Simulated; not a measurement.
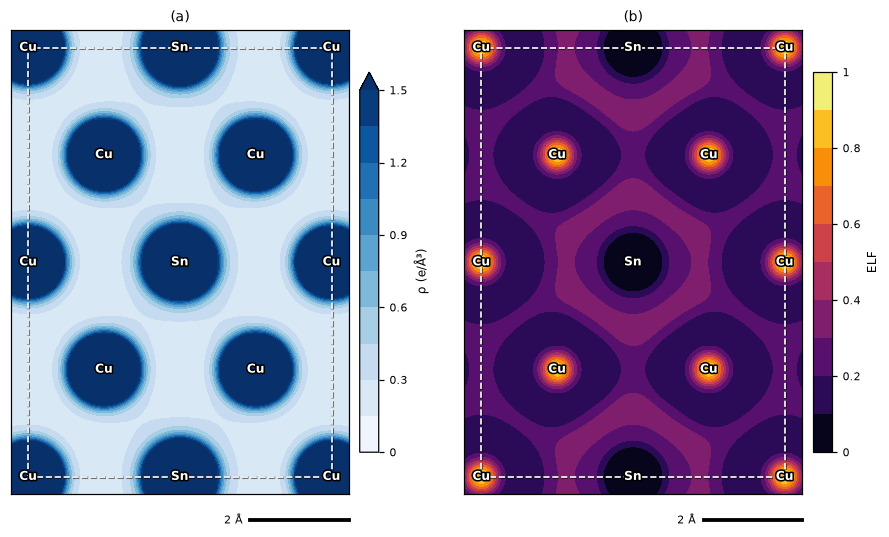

Figure. Cu₃Sn. (a) valence charge density (pseudo); (b) electron localisation function on the (011) plane of the conventional cell.

Space group Fm-3m; a structure from a database of computed crystals, not necessarily the ambient phase; computed without spin polarisation; PAW files of the earlier set (soft_1).

Level of theory: DFT PBE, scalar-relativistic, plane waves, PAW.

In a PAW calculation such maps are meaningful between the atoms, not at the nuclei.

```xyz
16
Lattice="6.1644 0.0000 0.0000 0.0000 6.1644 0.0000 0.0000 0.0000 6.1644" Properties=species:S:1:pos:R:3 pbc="T T T"
Cu    3.0822    0.0000    0.0000
Cu    0.0000    3.0822    0.0000
Cu    0.0000    0.0000    3.0822
Cu    3.0822    3.0822    3.0822
Cu    4.6233    1.5411    1.5411
Cu    1.5411    4.6233    1.5411
Cu    1.5411    1.5411    4.6233
Cu    4.6233    4.6233    4.6233
Cu    1.5411    1.5411    1.5411
Cu    4.6233    4.6233    1.5411
Cu    4.6233    1.5411    4.6233
Cu    1.5411    4.6233    4.6233
Sn    0.0000    0.0000    0.0000
Sn    3.0822    3.0822    0.0000
Sn    3.0822    0.0000    3.0822
Sn    0.0000    3.0822    3.0822
```

Q: Describe what can be read from this map.

A:
- Atoms in the plane: Cu and Sn.
- Cu–Cu (2.67 Å): the density is about 0.22 e/Å³ at the midpoint; the ELF is about 0.20 at the midpoint: no shared electron pair shows on this line.
- Cu–Sn (2.67 Å): ρ is about 0.29 e/Å³ halfway; the ELF is about 0.35 at the midpoint.
- Between the atoms the lowest density in this plane is 0.15 e/Å³.
- The features right at Cu lie inside the PAW spheres, where the map follows smoothed inner orbitals and isn't to be read closely.

Q: Does the calculation give a band gap?

A: It is gapless in this calculation (a metal or semimetal).

Run time: a run of the PBE single point behind this (4 atoms in its input) needed 24 s of wall time on 2 threads of Arm Neoverse N1, with a peak memory of 0.47 GiB. The command was `dft run input.yaml --threads 2 --pin off --max-ram 4096MiB --backend cpu --events-out ev --progress --plain --runs-dir out`. The host was shared, and the program was a development build.
